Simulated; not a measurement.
# RuB₂: phonon widths from electron–phonon coupling

RuB₂ (space group Pmmn, No. 59), with a = 2.851 Å, b = 4.625 Å and c = 4.024 Å. Computed with PBEsol: phonons by linear response on 4 × 3 × 3 wavevectors and couplings interpolated to a 20 × 12 × 12 mesh, at the computed lattice constants. The area of each dot shows the half width of that phonon.

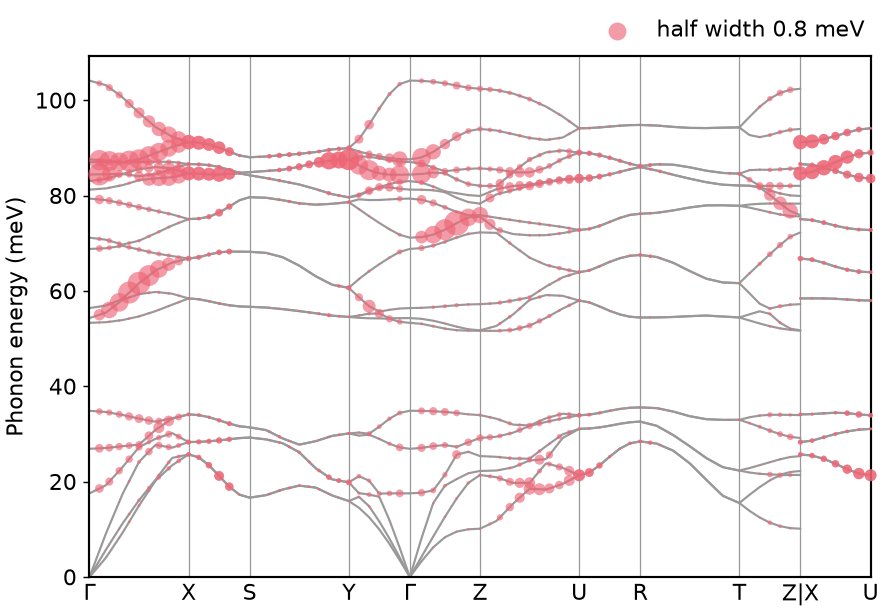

Phonons decay into electron–hole pairs, which gives them a width. The largest half width on these lines is 1.5 meV, for a phonon of 74.2 meV between Z and Γ, about 33 % of the way from Z. Dots stand at the 75 wavevectors for which widths are at hand; bare stretches of the lines say nothing on damping. Summed over the whole zone the coupling constant is λ = 0.39. Halving the mesh of the coupling within this run changes λ by 3 %, so it is settled no better than that.

Run time: 3.5 min on 1 × NVIDIA GB200 (shared by up to 2 runs) with 16 threads of Arm Neoverse V2, shared host (DFPT phonons and electron-phonon coupling, PBEsol, B2Ru, 6 atoms, k-mesh 12×9×9, cutoff 420 eV, q-mesh 4×3×3, dense mesh 20×12×12).
